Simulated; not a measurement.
EuP3, space group C2/m: site moment.

Level of theory: PBEsol with U = 6 eV on Eu f; plane-wave spin-polarised DFT, collinear, default PAW files, self-consistent single point. Settings: cutoff 420 eV, 7×7×7 k-mesh, Fermi-Dirac occupations, smearing width 0.1 eV, initial order antiferro q=(1/2,1/2,1/2) +-+-, supercell matrix ([2, 0, 0], [1, 1, 0], [1, 0, 1]), start orbitals atoms, PAW set soft 2, starting moments on Eu, summing to 0 μB. The program's warnings: filled band counts differ across k points and stability check not made. Functional: PBEsol with U = 6 eV on Eu f. The state is antiferromagnetic and need not be the lowest. The cell is a computed entry of a database, at its computed volume; whether it is the phase that this substance takes at low temperature was not checked, so the results belong to this structure alone. The 4f shell is half filled, so it carries no orbital moment to first order.

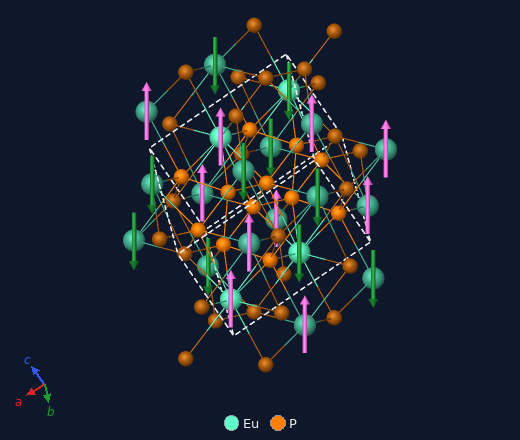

Site moment as arrows, the longest 6.86 μB. Up and down stand for the sign. Arrows give size and sign along the axis of quantisation, drawn up and down the page. The two directions have two colours. Some periodic images of atoms are drawn too.

Describe the result.

By Hund's rule a half-filled 4f shell holds seven parallel spins, so Eu carries about 7 μB. Opposed moments of equal size cancel, so the cell has no net moment. Symmetry leaves 3 kinds of site among the 16 atoms, and equivalent atoms carry values of equal size. Of the site moment by atom, the largest in size is 6.86 μB, on Eu1.

Site moment by atom:

```tsv
atom	site moment (μB)
Eu1	6.86
Eu2	-6.86
Eu3	6.86
Eu4	-6.86
P5	0.00
P6	0.00
P7	0.00
P8	0.00
P9	0.00
P10	0.00
P11	0.00
P12	0.00
P13	0.00
P14	0.00
P15	0.00
P16	0.00
```

The run (SCF, PBEsol+U, spin-polarised, EuP3, 16 atoms, k-mesh 7×7×7, cutoff 420 eV) took 7.4 min on 4 threads of Arm Neoverse V2, shared host.

[Logs and program files are shortened in this print: banners, set-up blocks, solver, clock and traceback lines can be left out without a mark of their own.]

[Logs are printed without paths, hosts, clocks, repeated set-up lines and the standing remarks that a program may print on its own settings, such as how far it seeks lower states.]

[Hosts, paths, dates, database ids (printed as entryN), source tags and the programs' standing remarks are cut or masked in the printed files.]

[Where a cell is said to come from a database of computed structures, the database is the Materials Project.]
